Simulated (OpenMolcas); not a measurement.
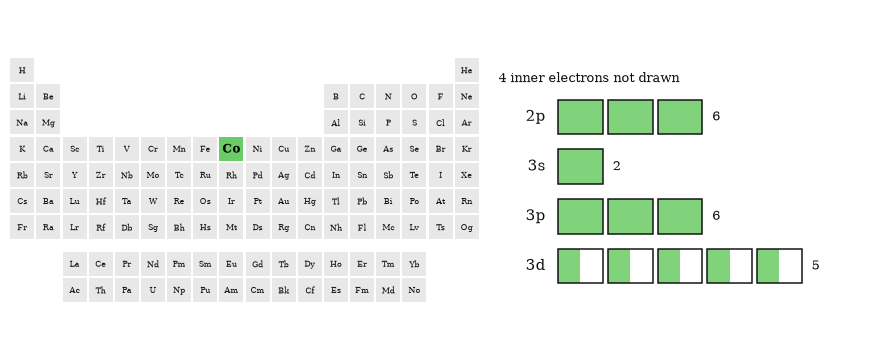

*Left, the place of cobalt in the periodic table; right, the outer shells of the leading configuration of the lowest level: a box for each of the 2l + 1 orbitals, shaded by the share of the shell that is filled, with the electron count at the right.*

# Co⁴⁺: multiconfigurational calculation (part 1 of 2)

- system: Co⁴⁺, among 5 point charges of −2.5 e at 1.96 Å, square pyramid (C4v), axial distortion 0.89, whose field is part of the energies.
- method: state-averaged CASSCF, active space 5 electrons in the shell 3d, basis ANO-RCC-VDZP, DKH2 scalar Hamiltonian, spin-orbit coupling by RASSI with atomic mean-field integrals (OpenMolcas)

Input file:
```
&GATEWAY
Coord
1

Co 0.0 0.0 0.0
Basis=ANO-RCC-VDZP
Group=NoSym
NoMove
AngMom=0.0 0.0 0.0
AMFI
XField
5 Angstrom 0
1.960000 0.000000 0.000000 -2.500000
0.000000 1.960000 0.000000 -2.500000
-1.960000 0.000000 0.000000 -2.500000
0.000000 -1.960000 0.000000 -2.500000
0.000000 0.000000 1.744400 -2.500000
&SEWARD
&RASSCF
FileOrb=start.orb
Symmetry=1
Spin=6
nActEl=5 0 0
Inactive=9
Ras2=5
CIRoot=1 1 1
SDav=1
CIMx=300
Iter=120 100
PrWF=0.3
OrbListing=Nothing
MaxOrb=0
>>> COPY $Project.JobIph JOB001
&RASSCF
FileOrb=start.orb
Symmetry=1
Spin=4
nActEl=5 0 0
Inactive=9
Ras2=5
CIRoot=24 24 1
SDav=24
CIMx=300
Iter=120 100
PrWF=0.3
OrbListing=Nothing
MaxOrb=0
>>> COPY $Project.JobIph JOB002
&RASSCF
FileOrb=start.orb
Symmetry=1
Spin=2
nActEl=5 0 0
Inactive=9
Ras2=5
CIRoot=75 75 1
SDav=75
CIMx=300
Iter=120 100
PrWF=0.3
OrbListing=Nothing
MaxOrb=0
>>> COPY $Project.JobIph JOB003
&RASSI
NrOfJobIphs=3 1 24 75
1
1 2 3 4 5 6 7 8 9 10 11 12 13 14 15 16 17 18 19 20 21 22 23 24
1 2 3 4 5 6 7 8 9 10 11 12 13 14 15 16 17 18 19 20 21 22 23 24 25 26 27
28 29 30 31 32 33 34 35 36 37 38 39 40 41 42 43 44 45 46 47 48 49 50 51
52 53 54 55 56 57 58 59 60 61 62 63 64 65 66 67 68 69 70 71 72 73 74 75
IphNames
JOB001
JOB002
JOB003
EJob
SpinOrbit
DIPRint=1.0
SOCoupling=1000.0
Subsets=2
Property=9
'ANGMOM' 1 'ANGMOM' 2 'ANGMOM' 3 'MLTPL  1' 1 'MLTPL  1' 2 'MLTPL  1' 3
'AMFI' 1 'AMFI' 2 'AMFI' 3
SOProperty=3
'ANGMOM' 1 'ANGMOM' 2 'ANGMOM' 3
```

The file start.orb holds starting orbitals from an earlier step. A driver script formed the levels outside the program, from RASSI's spin-orbit matrix and the active-space energies, averaged over the components of each term or state.

Hardware: 1 CPU thread, shared host.

Log (extracts):
```
--- SEWARD ---
Basis set label: CO.ANO-RCC...5S4P2D1F.

      Electronic valence basis set:
      ------------------
      Associated Effective Charge  27.000000 au
      Associated Actual Charge     27.000000 au
      Nuclear Model: Point charge

      Shell  nPrim  nBasis  Cartesian Spherical Contaminant
         s      21       5        X
         p      15       4        X
         d      10       2                 X
         f       6       1                 X
                  Relativistic Douglas-Kroll-Hess integrals:
                    - DKH order of Hamiltonian: 2
                    - DKH order of Properties : 0
                  Atomic mean-field integrals
--- RASSCF ---
Wave function specifications:
      -----------------------------

      Number of closed shell electrons          18
      Number of electrons in active shells       5
      Max number of holes in RAS1 space          0
      Max nr of electrons in RAS3 space          0
      Number of inactive orbitals                9
      Number of active orbitals                  5
      Number of secondary orbitals              20
      Spin quantum number                      2.5
      State symmetry                             1
Orbital specifications:
      -----------------------

      Symmetry species                           1
                                                 a
      Frozen orbitals                            0
      Inactive orbitals                          9
      Active orbitals                            5
      RAS1 orbitals                              0
      RAS2 orbitals                              5
      RAS3 orbitals                              0
      Secondary orbitals                        20
      Deleted orbitals                           0
      Number of basis functions                 34
      Number of CSFs                             1
      Number of root(s) required                 1
      Iter CI   SX   CI       RASSCF       Energy    max ROT     max BLB   max BLB  Level Ln srch  Step   QN
          iter iter root      energy       change     param      element    value   shift minimum  type update
 Nr of preliminary CI iterations:   1
      Total energies have been shifted. Add                -1000.00 au
        1   1    8    1  -401.10955245    0.00E+00  -2.29E-01*   8  21 1 -7.25E-01*  0.00   0.00    SX    NO
        2   1    8    1  -401.86361975   -7.54E-01*  3.42E-02    9  22 1  3.22E-01*  0.39   0.00    SX    NO
        3   1    8    1  -401.89271965   -2.91E-02*  1.67E-02   14  27 1  3.61E-02*  0.28   0.00    SX    NO
        4   1    7    1  -401.89487086   -2.15E-03* -4.75E-03    9  22 1  2.56E-02*  0.32   0.00    SX    NO
        5   1    7    1  -401.89513692   -2.66E-04*  1.42E-03    8  21 1 -7.04E-03*  0.30   0.74    QN   YES
        6   1    6    1  -401.89517594   -3.90E-05*  1.44E-04    9  12 1  4.42E-04*  0.31   1.02    QN   YES
        7   1    5    1  -401.89517617   -2.31E-07*  5.94E-05    9  12 1  1.34E-04*  0.31   1.31    QN   YES
        8   1    5    1  -401.89517619   -1.78E-08* -1.48E-05    9  12 1  1.13E-05   0.31   1.00    QN   YES
        9   1    4    1  -401.89517619   -2.10E-10  -3.44E-06    9  22 1 -2.54E-06   0.31   0.92    QN   YES
      Convergence after  9 iterations
       10   1    4    1  -401.89517619   -2.50E-11  -3.44E-06    8  11 1 -6.68E-07   0.31   0.92    QN   YES
      Natural orbitals and occupation numbers for root  1
      sym 1:   1.000000   1.000000   1.000000   1.000000   1.000000
::    RASSCF root number  1 Total energy:  -1401.89517619
--- RASSCF ---
Wave function specifications:
      -----------------------------

      Number of closed shell electrons          18
      Number of electrons in active shells       5
      Max number of holes in RAS1 space          0
      Max nr of electrons in RAS3 space          0
      Number of inactive orbitals                9
      Number of active orbitals                  5
      Number of secondary orbitals              20
      Spin quantum number                      1.5
      State symmetry                             1
Orbital specifications:
      -----------------------

      Symmetry species                           1
                                                 a
      Frozen orbitals                            0
      Inactive orbitals                          9
      Active orbitals                            5
      RAS1 orbitals                              0
      RAS2 orbitals                              5
      RAS3 orbitals                              0
      Secondary orbitals                        20
      Deleted orbitals                           0
      Number of basis functions                 34
      Number of CSFs                            24
      Number of root(s) required                24
      Iter CI   SX   CI       RASSCF       Energy    max ROT     max BLB   max BLB  Level Ln srch  Step   QN
          iter iter root      energy       change     param      element    value   shift minimum  type update
 Nr of preliminary CI iterations:   1
      Total energies have been shifted. Add                -1000.00 au
        1   1    7    0  -401.65041882    0.00E+00  -1.26E-02   10  23 1 -2.55E-02*  0.30   0.00    SX    NO
        2   1    7    0  -401.65177095   -1.35E-03* -2.27E-03    8  20 1 -1.88E-02*  0.27   0.00    SX    NO
        3   1    7    0  -401.65188414   -1.13E-04*  1.35E-03    7  22 1  3.75E-03*  0.28   0.00    SX    NO
        4   1    7    0  -401.65189807   -1.39E-05* -4.23E-04    9  21 1 -2.05E-03*  0.28   0.00    SX    NO
        5   1    6    0  -401.65189999   -1.92E-06* -1.29E-04    7  22 1  6.70E-04*  0.28   0.73    QN   YES
        6   1    5    0  -401.65190031   -3.24E-07* -4.21E-06    8  20 1 -1.30E-05   0.28   1.01    QN   YES
        7   1    4    0  -401.65190031   -3.30E-10  -1.15E-06    8  20 1 -3.09E-06   0.28   1.26    QN   YES
      Convergence after  7 iterations
        8   1    4    0  -401.65190031   -1.71E-11  -1.15E-06    7  12 1 -1.96E-07   0.28   1.26    QN   YES
      Natural orbitals and occupation numbers for root  1
      sym 1:   1.036434   1.375495   0.879137   1.086442   0.622492
      Natural orbitals and occupation numbers for root  2
      sym 1:   1.086442   1.036434   0.879137   1.375495   0.622492
      Natural orbitals and occupation numbers for root  3
      sym 1:   1.583171   1.000000   1.000000   1.000000   0.416829
::    RASSCF root number  1 Total energy:  -1401.70753429
::    RASSCF root number  2 Total energy:  -1401.70753429
::    RASSCF root number  3 Total energy:  -1401.70611154
::    RASSCF root number  4 Total energy:  -1401.70482740
::    RASSCF root number  5 Total energy:  -1401.70478072
::    RASSCF root number  6 Total energy:  -1401.70478072
::    RASSCF root number  7 Total energy:  -1401.70389827
::    RASSCF root number  8 Total energy:  -1401.70379118
::    RASSCF root number  9 Total energy:  -1401.70188895
::    RASSCF root number 10 Total energy:  -1401.67658958
::    RASSCF root number 11 Total energy:  -1401.67658958
::    RASSCF root number 12 Total energy:  -1401.66820506
::    RASSCF root number 13 Total energy:  -1401.66027731
::    RASSCF root number 14 Total energy:  -1401.65851233
::    RASSCF root number 15 Total energy:  -1401.65550719
::    RASSCF root number 16 Total energy:  -1401.65398666
::    RASSCF root number 17 Total energy:  -1401.65398666
::    RASSCF root number 18 Total energy:  -1401.57423306
::    RASSCF root number 19 Total energy:  -1401.57360203
::    RASSCF root number 20 Total energy:  -1401.57322618
::    RASSCF root number 21 Total energy:  -1401.57322618
::    RASSCF root number 22 Total energy:  -1401.56753322
::    RASSCF root number 23 Total energy:  -1401.56753322
::    RASSCF root number 24 Total energy:  -1401.56745183
--- RASSCF ---
Wave function specifications:
      -----------------------------

      Number of closed shell electrons          18
      Number of electrons in active shells       5
      Max number of holes in RAS1 space          0
      Max nr of electrons in RAS3 space          0
      Number of inactive orbitals                9
      Number of active orbitals                  5
      Number of secondary orbitals              20
      Spin quantum number                      0.5
      State symmetry                             1
Orbital specifications:
      -----------------------

      Symmetry species                           1
                                                 a
      Frozen orbitals                            0
      Inactive orbitals                          9
      Active orbitals                            5
      RAS1 orbitals                              0
      RAS2 orbitals                              5
      RAS3 orbitals                              0
      Secondary orbitals                        20
      Deleted orbitals                           0
      Number of basis functions                 34
      Number of CSFs                            75
      Number of root(s) required                75
      Iter CI   SX   CI       RASSCF       Energy    max ROT     max BLB   max BLB  Level Ln srch  Step   QN
          iter iter root      energy       change     param      element    value   shift minimum  type update
 Nr of preliminary CI iterations:   1
      Total energies have been shifted. Add                -1000.00 au
        1   1    8    0  -401.50682972    0.00E+00  -6.84E-03   12  25 1 -1.33E-02*  0.27   0.00    SX    NO
        2   1    7    0  -401.50732206   -4.92E-04* -1.25E-03    9  21 1 -1.17E-02*  0.26   0.00    SX    NO
        3   1    7    0  -401.50736567   -4.36E-05*  7.80E-04    7  22 1  2.49E-03*  0.26   0.00    SX    NO
        4   1    6    0  -401.50737139   -5.73E-06* -2.46E-04    8  20 1 -1.35E-03*  0.26   0.00    SX    NO
        5   1    6    0  -401.50737224   -8.42E-07* -7.86E-05    7  22 1  4.62E-04*  0.26   0.72    QN   YES
        6   1    4    0  -401.50737239   -1.52E-07*  2.78E-06    9  21 1 -8.34E-06   0.26   1.00    QN   YES
        7   1    3    0  -401.50737239   -9.21E-11   8.16E-07    9  21 1 -1.90E-06   0.26   1.27    QN   YES
      Convergence after  7 iterations
        8   1    3    0  -401.50737239   -4.32E-12   8.16E-07    7  25 1  1.17E-07   0.26   1.27    QN   YES
      Natural orbitals and occupation numbers for root  1
      sym 1:   1.065396   1.356291   0.636740   1.356291   0.585281
      Natural orbitals and occupation numbers for root  2
      sym 1:   1.057043   1.219237   0.794147   1.343113   0.586460
      Natural orbitals and occupation numbers for root  3
      sym 1:   1.219237   1.343113   0.794147   1.057043   0.586460
::    RASSCF root number  1 Total energy:  -1401.62700138
::    RASSCF root number  2 Total energy:  -1401.62593082
::    RASSCF root number  3 Total energy:  -1401.62593082
::    RASSCF root number  4 Total energy:  -1401.62427331
::    RASSCF root number  5 Total energy:  -1401.62427138
::    RASSCF root number  6 Total energy:  -1401.62351781
::    RASSCF root number  7 Total energy:  -1401.62351781
::    RASSCF root number  8 Total energy:  -1401.62322317
::    RASSCF root number  9 Total energy:  -1401.62295847
::    RASSCF root number 10 Total energy:  -1401.62271843
::    RASSCF root number 11 Total energy:  -1401.62271843
::    RASSCF root number 12 Total energy:  -1401.62252837
::    RASSCF root number 13 Total energy:  -1401.62193169
::    RASSCF root number 14 Total energy:  -1401.59642243
::    RASSCF root number 15 Total energy:  -1401.59181221
::    RASSCF root number 16 Total energy:  -1401.59181221
::    RASSCF root number 17 Total energy:  -1401.58727977
::    RASSCF root number 18 Total energy:  -1401.58722476
::    RASSCF root number 19 Total energy:  -1401.58092375
::    RASSCF root number 20 Total energy:  -1401.58069111
::    RASSCF root number 21 Total energy:  -1401.58069111
::    RASSCF root number 22 Total energy:  -1401.57884256
::    RASSCF root number 23 Total energy:  -1401.57884256
::    RASSCF root number 24 Total energy:  -1401.57660223
::    RASSCF root number 25 Total energy:  -1401.56878992
::    RASSCF root number 26 Total energy:  -1401.56791277
::    RASSCF root number 27 Total energy:  -1401.56624033
::    RASSCF root number 28 Total energy:  -1401.56624033
::    RASSCF root number 29 Total energy:  -1401.56451524
::    RASSCF root number 30 Total energy:  -1401.56325135
```

(Continued in part 2.) Outcome of the run: converged.

Cost: the OpenMolcas run behind this took 36 s of wall time on one thread (processor not recorded).
